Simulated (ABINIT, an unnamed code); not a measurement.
# Converging GW for ZnSe (Stilleite) in ABINIT

Wanted: a converged G0W0 gap of ZnSe (Stilleite), or an estimate of the limit.

Main program and level: ABINIT 10.8.3; PBE and many-body steps on it, plane waves.

## 1. The structure

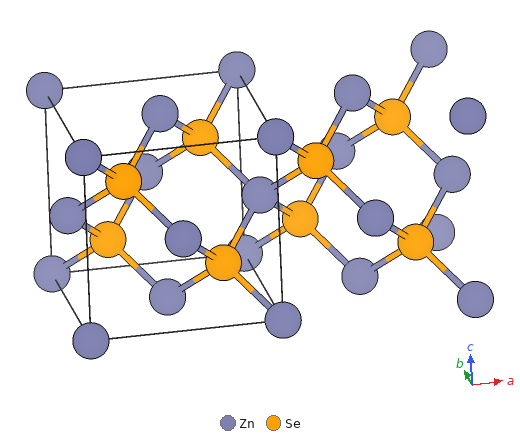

The starting structure, seen slightly off an axis (zinc blue, selenium orange). 2×1×1 cells are drawn. This picture shows the conventional cell, with its axes. Bonds to atoms that aren't drawn are left out. Some periodic images of atoms are drawn too.

The cell and positions come from the Crystallography Open Database and are kept as given unless a step says otherwise.

## 2. Empty states on the mesh, 4×4×4 mesh, 129 bands

This step: ABINIT 10.8.3; DFT, PBE, plane waves, norm-conserving pseudopotentials.

The sums over transitions need many empty states on a uniform mesh; this step solves for them.

File run.abi:

```
acell 3*1.0 Angstrom
rprim 
  -0.000000000000 2.833800000000 2.833800000000
  2.833800000000 -0.000000000000 2.833800000000
  2.833800000000 2.833800000000 0.000000000000
ntypat 2
znucl 30 34
natom 2
typat 1 2
xred 
  0.000000000000 0.000000000000 0.000000000000
  0.250000000000 0.250000000000 0.250000000000
pp_dirpath "pseudos"
pseudos "Zn.upf, Se.upf"
ecut 39
ngkpt 4 4 4
nshiftk 1
shiftk 0 0 0
kptopt 1
chksymbreak 0
irdden 1
istwfk *1
nband 129
prtvol 0
optdriver 6
gwr_task "HDIAGO"
paral_kgb 0
occopt 1
indata_prefix "in"
outdata_prefix "out"
tmpdata_prefix "tmp"
```

The run is started by

```bash
$ OMP_NUM_THREADS=1 mpirun -n 4 abinit run.abi > log
```

Output:

```text
.Version 10.8.3 of ABINIT. v10.8.2 released Aug 2026.

 Symmetries : space group F-4 3 m (#216); Bravais cF (face-center cubic)
[... echo of the input left out ...]
== DATASET  1 ==================================================================
-   mpi_nproc: 4, omp_nthreads: 1 (-1 if OMP is not activated)

--- !DatasetInfo
iteration_state: {dtset: 1, }
dimensions: {natom: 2, nkpt: 8, mband: 129, nsppol: 1, nspinor: 1, nspden: 1, mpw: 3591, }
cutoff_energies: {ecut:  39.0, pawecutdg:  -1.0, }
[...]
Direct band gap semiconductor
 Fundamental gap:     1.288 (eV)
   VBM:     3.405 (eV) at k: [ 0.0000E+00,  0.0000E+00,  0.0000E+00]
   CBM:     4.693 (eV) at k: [ 0.0000E+00,  0.0000E+00,  0.0000E+00]
 Direct gap:         1.288 (eV) at k: [ 0.0000E+00,  0.0000E+00,  0.0000E+00]

== END DATASET(S) ==============================================================
================================================================================

 -outvars: echo values of variables after computation  --------
           etotal      0.0000000000E+00
            nband         129
             nkpt           8
          spgroup         216
 [... the other variables as echoed above ...]

 Calculation completed.
```

Wall time 1.8 min (4 MPI ranks of Arm Neoverse N1, shared host); peak memory 3 GiB; 7.2 min of CPU time.

This step gave:

```yaml
gap: 1.288 eV
k_of_the_valence_top: 0, 0, 0
k_of_the_conduction_bottom: 0, 0, 0
least_direct_gap: 1.288 eV
k_points_computed: 8
lowest_point_of_the_top_converged_band_above_the_valence_top: 88.1516 eV
```

On this mesh the gap is 1.288 eV.

The density comes from a self-consistent run that is not shown.

## 3. Screening, 4×4×4 mesh, 30 bands, screening to 62.6 eV

The RPA dielectric matrix is built and inverted for each q.

This step: RPA screening on PBE, plane waves, norm-conserving pseudopotentials.

Edit run.abi of step 2 so:

```diff
@@ -20,10 +20,11 @@
 chksymbreak 0
-irdden 1
 istwfk *1
-nband 129
-prtvol 0
-optdriver 6
-gwr_task "HDIAGO"
-paral_kgb 0
 occopt 1
+irdwfk 1
+optdriver 3
+nband 30
+ecuteps 2.3
+inclvkb 2
+awtr 1
+symchi 1
 indata_prefix "in"
```

Output:

```text
.Version 10.8.3 of ABINIT. v10.8.2 released Aug 2026.

 Symmetries : space group F-4 3 m (#216); Bravais cF (face-center cubic)
[... echo of the input left out ...]
== DATASET  1 ==================================================================
-   mpi_nproc: 4, omp_nthreads: 1 (-1 if OMP is not activated)

--- !DatasetInfo
iteration_state: {dtset: 1, }
dimensions: {natom: 2, nkpt: 8, mband: 30, nsppol: 1, nspinor: 1, nspden: 1, mpw: 3591, }
cutoff_energies: {ecut:  39.0, pawecutdg:  -1.0, }
electrons: {nelect:   3.60000000E+01, charge:   0.00000000E+00, occopt:   1.00000000E+00, tsmear:   1.00000000E-02, }

 SCREENING: Calculation of the susceptibility and dielectric matrices

 Based on a program developped by R.W. Godby, V. Olevano, G. Onida, and L. Reining.
 Incorporated in ABINIT by V. Olevano, G.-M. Rignanese, and M. Torrent.
.Using double precision arithmetic ; gwpc =  8

[... cell and pseudopotentials left out ...]
--------------------------------------------------------------------------------

 ==== K-mesh for the wavefunctions ====
 Number of points in the irreducible wedge :     8
[... list of points left out ...]
 Together with 24 symmetry operations and time-reversal symmetry
 yields    64 points in the full Brillouin Zone.

 ==== Q-mesh for the screening function ====
 Number of points in the irreducible wedge :     8
[... list of points left out ...]
 Together with 24 symmetry operations and time-reversal symmetry
 yields    64 points in the full Brillouin Zone.

 setmesh: FFT mesh size selected  =    27x   27x   27
          total number of points  =        19683

 vcoul_init : cutoff-mode = AUXILIARY_FUNCTION
 q-points for optical limit:   1
     1)      0.000010    0.000020    0.000030

- screening: taking advantage of time-reversal symmetry
- Maximum band index for partially occupied states nbvw = 18
- Remaining bands to be divided among processors   nbcw = 12
- Number of bands treated by each node ~3

 Number of electrons calculated from density =   36.0000; Expected =   36.0000
 average of density, n =  0.117211
 r_s =    1.2676
 omega_plasma =   33.0248 [eV]

 calculating chi0 at frequencies [eV] :
  1    0.000000E+00    0.000000E+00
  2    0.000000E+00    3.302477E+01

--------------------------------------------------------------------------------
  q-point number  1        q = ( 0.000000, 0.000000, 0.000000) [r.l.u.]
--------------------------------------------------------------------------------
[... chi0 elements left out ...]
 For q-point:  0.000010 0.000020 0.000030
  dielectric constant =  13.9127
  dielectric constant without local fields =  14.8999

  Average fulfillment of the sum rule on Im[epsilon] for q-point    1 :     11.91  [%]
[... wings left out ...]
  q-point number  2        q = ( 0.250000, 0.000000, 0.000000) [r.l.u.]
--------------------------------------------------------------------------------
[... chi0 elements left out ...]
  Average fulfillment of the sum rule on Im[epsilon] for q-point    2 :     23.33  [%]

 [... 6 further q-points ...]
```

Elapsed: 11 s, on 4 MPI ranks; peak memory 0.54 GiB.

This step gave:

* ε∞ with local fields, on this mesh, along the program's q direction: 13.91
* the same without local fields: 14.90
* plasma frequency: 33.02 eV
* plane waves in the screening matrix: 59

Local fields lower ε∞ by 7 %. On a Γ-centred mesh this coarse the value itself is usually too large, while a short band sum pulls it down.

## 4. 30 bands, 62.6 eV

The self-energy is evaluated for the states that the input lists, and the levels follow from it, in one-shot runs by the linearised quasiparticle equation.

This step: G0W0 on PBE, plane waves, norm-conserving pseudopotentials.

Edit run.abi of step 3 so:

```diff
@@ -23,8 +23,15 @@
 irdwfk 1
-optdriver 3
+optdriver 4
 nband 30
+gwcalctyp 0
+ecutsigx 39
+symsigma 1
+nkptgw 1
+kptgw 
+  0.0000000000 0.0000000000 0.0000000000
+bdgw 
+  16 22
 ecuteps 2.3
-inclvkb 2
-awtr 1
-symchi 1
+irdscr 1
+ppmodel 1
 indata_prefix "in"
```

Output:

```text
.Version 10.8.3 of ABINIT. v10.8.2 released Aug 2026.

 Symmetries : space group F-4 3 m (#216); Bravais cF (face-center cubic)
[... echo of the input left out ...]
== DATASET  1 ==================================================================
-   mpi_nproc: 4, omp_nthreads: 1 (-1 if OMP is not activated)

--- !DatasetInfo
iteration_state: {dtset: 1, }
dimensions: {natom: 2, nkpt: 8, mband: 30, nsppol: 1, nspinor: 1, nspden: 1, mpw: 3591, }
cutoff_energies: {ecut:  39.0, pawecutdg:  -1.0, }
electrons: {nelect:   3.60000000E+01, charge:   0.00000000E+00, occopt:   1.00000000E+00, tsmear:   1.00000000E-02, }

 SIGMA: Calculation of the GW corrections

 Based on a program developped by R.W. Godby, V. Olevano, G. Onida, and L. Reining.
 Incorporated in ABINIT by V. Olevano, G.-M. Rignanese, and M. Torrent.
.Using double precision arithmetic ; gwpc =  8

[... cell and pseudopotentials left out ...]
--------------------------------------------------------------------------------

 ==== K-mesh for the wavefunctions ====
 Number of points in the irreducible wedge :     8
[... list of points left out ...]
 Together with 24 symmetry operations and time-reversal symmetry
 yields    64 points in the full Brillouin Zone.

 ==== Q-mesh for screening function ====
 Number of points in the irreducible wedge :     8
[... list of points left out ...]
 Together with 24 symmetry operations and time-reversal symmetry
 yields    64 points in the full Brillouin Zone.

 vcoul_init : cutoff-mode = AUXILIARY_FUNCTION
 q-points for optical limit:   1
     1)      0.000010    0.000020    0.000030
 setmesh: FFT mesh size selected  =    45x   45x   45
          total number of points  =        91125

 Number of electrons calculated from density =   36.0000; Expected =   36.0000
 average of density, n =  0.117211
 r_s =    1.2676
 omega_plasma =   33.0248 [eV]

 === KS Band Gaps ===
  >>>> For spin  1
   Minimum direct gap =   1.2881 [eV], located at k-point      :   0.0000  0.0000  0.0000
   Fundamental gap    =   1.2881 [eV], Top of valence bands at :   0.0000  0.0000  0.0000
                                       Bottom of conduction at :   0.0000  0.0000  0.0000
 SIGMA fundamental parameters:
 PLASMON POLE MODEL  1
 number of plane-waves for SigmaX                 3527
 number of plane-waves for SigmaC and W             59
 number of plane-waves for wavefunctions          3527
 number of bands                                    30
 number of independent spin polarizations            1
 number of spinorial components                      1
 number of k-points in IBZ                           8
 number of q-points in IBZ                           8
 number of symmetry operations                      24
 number of k-points in BZ                           64
 number of q-points in BZ                           64
 number of frequencies for dSigma/dE                 9
 frequency step for dSigma/dE [eV]                0.25
 number of omega for Sigma on real axis              0
 max omega for Sigma on real axis  [eV]           0.00
 zcut for avoiding poles [eV]                     0.10

 EPSILON^-1 parameters (SCR file):
 dimension of the eps^-1 matrix on file             59
 dimension of the eps^-1 matrix used                59
 number of plane-waves for wavefunctions          3527
 number of bands                                    30
 number of q-points in IBZ                           8
 number of frequencies                               2
 number of real frequencies                          1
 number of imag frequencies                          1

 matrix elements of self-energy operator (all in [eV])

 Perturbative Calculation

--- !SelfEnergy_ee
iteration_state: {dtset: 1, }
kpoint     : [   0.000,    0.000,    0.000, ]
spin       : 1
KS_gap     :    1.288
QP_gap     :    2.723
Delta_QP_KS:    1.435
data: !SigmaeeData |
     Band     E0 <VxcDFT>   SigX SigC(E0)      Z dSigC/dE  Sig(E)    E-E0       E
       16   3.405 -16.589 -20.446   3.020   0.800  -0.250 -17.258  -0.670   2.735
       17   3.405 -16.589 -20.446   3.020   0.800  -0.250 -17.258  -0.670   2.735
       18   3.405 -16.589 -20.446   3.020   0.800  -0.250 -17.258  -0.670   2.735
       19   4.693 -12.624  -8.875  -2.812   0.816  -0.226 -11.859   0.765   5.458
       20   9.220 -10.891  -5.994  -3.175   0.815  -0.228  -9.488   1.403  10.622
       21   9.220 -10.891  -5.994  -3.175   0.815  -0.228  -9.488   1.403  10.622
       22   9.220 -10.891  -5.994  -3.175   0.815  -0.228  -9.488   1.403  10.622

== END DATASET(S) ==============================================================
================================================================================

 -outvars: echo values of variables after computation  --------
           etotal      0.0000000000E+00
            nband          30
             nkpt           8
          spgroup         216
 [... the other variables as echoed above ...]

 Calculation completed.
```

Wall time 4.9 s (4 MPI ranks); peak memory 0.22 GiB.

Numbers from this step:

| Item | Value |
| --- | --- |
| G0W0 gap on the points computed | 2.723 eV |
| starting gap on the mesh | 1.288 eV |
| k of the valence top | 0, 0, 0 |
| k of the conduction bottom | 0, 0, 0 |
| Z at the valence top | 0.8 |
| Z at the conduction bottom | 0.816 |
| least direct G0W0 gap on the computed points | 2.723 eV |

The gap on the mesh goes from 1.29 eV to 2.72 eV, a correction of +1.43 eV.

## 5. Screening, 4×4×4 mesh, 60 bands, screening to 114.3 eV

This step: RPA screening on PBE, plane waves, norm-conserving pseudopotentials.

Edit run.abi of step 4 so:

```diff
@@ -23,15 +23,8 @@
 irdwfk 1
-optdriver 4
-nband 30
-gwcalctyp 0
-ecutsigx 39
-symsigma 1
-nkptgw 1
-kptgw 
-  0.0000000000 0.0000000000 0.0000000000
-bdgw 
-  16 22
-ecuteps 2.3
-irdscr 1
-ppmodel 1
+optdriver 3
+nband 60
+ecuteps 4.2
+inclvkb 2
+awtr 1
+symchi 1
 indata_prefix "in"
```

Output:

```text
.Version 10.8.3 of ABINIT. v10.8.2 released Aug 2026.

 Symmetries : space group F-4 3 m (#216); Bravais cF (face-center cubic)
[... echo of the input left out ...]
== DATASET  1 ==================================================================
-   mpi_nproc: 4, omp_nthreads: 1 (-1 if OMP is not activated)

--- !DatasetInfo
iteration_state: {dtset: 1, }
dimensions: {natom: 2, nkpt: 8, mband: 60, nsppol: 1, nspinor: 1, nspden: 1, mpw: 3591, }
cutoff_energies: {ecut:  39.0, pawecutdg:  -1.0, }
electrons: {nelect:   3.60000000E+01, charge:   0.00000000E+00, occopt:   1.00000000E+00, tsmear:   1.00000000E-02, }

 SCREENING: Calculation of the susceptibility and dielectric matrices

 Based on a program developped by R.W. Godby, V. Olevano, G. Onida, and L. Reining.
 Incorporated in ABINIT by V. Olevano, G.-M. Rignanese, and M. Torrent.
.Using double precision arithmetic ; gwpc =  8

[... cell and pseudopotentials left out ...]
--------------------------------------------------------------------------------

 ==== K-mesh for the wavefunctions ====
 Number of points in the irreducible wedge :     8
[... list of points left out ...]
 Together with 24 symmetry operations and time-reversal symmetry
 yields    64 points in the full Brillouin Zone.

 ==== Q-mesh for the screening function ====
 Number of points in the irreducible wedge :     8
[... list of points left out ...]
 Together with 24 symmetry operations and time-reversal symmetry
 yields    64 points in the full Brillouin Zone.

 setmesh: FFT mesh size selected  =    30x   30x   30
          total number of points  =        27000

 vcoul_init : cutoff-mode = AUXILIARY_FUNCTION
 q-points for optical limit:   1
     1)      0.000010    0.000020    0.000030

- screening: taking advantage of time-reversal symmetry
- Maximum band index for partially occupied states nbvw = 18
- Remaining bands to be divided among processors   nbcw = 42
- Number of bands treated by each node ~10

 Number of electrons calculated from density =   36.0000; Expected =   36.0000
 average of density, n =  0.117211
 r_s =    1.2676
 omega_plasma =   33.0248 [eV]

 calculating chi0 at frequencies [eV] :
  1    0.000000E+00    0.000000E+00
  2    0.000000E+00    3.302477E+01

--------------------------------------------------------------------------------
  q-point number  1        q = ( 0.000000, 0.000000, 0.000000) [r.l.u.]
--------------------------------------------------------------------------------
[... chi0 elements left out ...]
 For q-point:  0.000010 0.000020 0.000030
  dielectric constant =  13.9607
  dielectric constant without local fields =  14.9650

  Average fulfillment of the sum rule on Im[epsilon] for q-point    1 :     29.33  [%]
[... wings left out ...]
  q-point number  2        q = ( 0.250000, 0.000000, 0.000000) [r.l.u.]
--------------------------------------------------------------------------------
[... chi0 elements left out ...]
  Average fulfillment of the sum rule on Im[epsilon] for q-point    2 :     37.31  [%]

 [... 6 further q-points ...]
```

The job ended after 35 s (4 MPI ranks; peak memory 0.75 GiB).

Numbers from this step:

| Property | Result |
| --- | --- |
| ε∞ with local fields, on this mesh, along the program's q direction | 13.96 |
| the same without local fields | 14.96 |
| plasma frequency | 33.02 eV |
| plane waves in the screening matrix | 137 |

[end of part 1 of 2]

[Paths, hosts, dates, memory and timing lines, banners, echoed tables and standing remarks are left out of the program output.]

[Logs are printed without paths, hosts, clocks, repeated set-up lines and the standing remarks that a program may print on its own settings, such as how far it seeks lower states.]

[Runs of the session that timed out or met a known fault of the program may be left out.]

[Hosts, paths, dates, database ids (printed as entryN), source tags and the programs' standing remarks are cut or masked in the printed files.]

[G0W0 gaps are taken among the corrected bands and points alone; a level outside them can change the order at an edge.]

[Where the unnamed code stands beside ABINIT at settings called matched, ABINIT's density can come from a denser mesh and the files from another edition; pairs whose starting gaps differed by over 0.03 eV were left out, so agreement reads better than it is.]
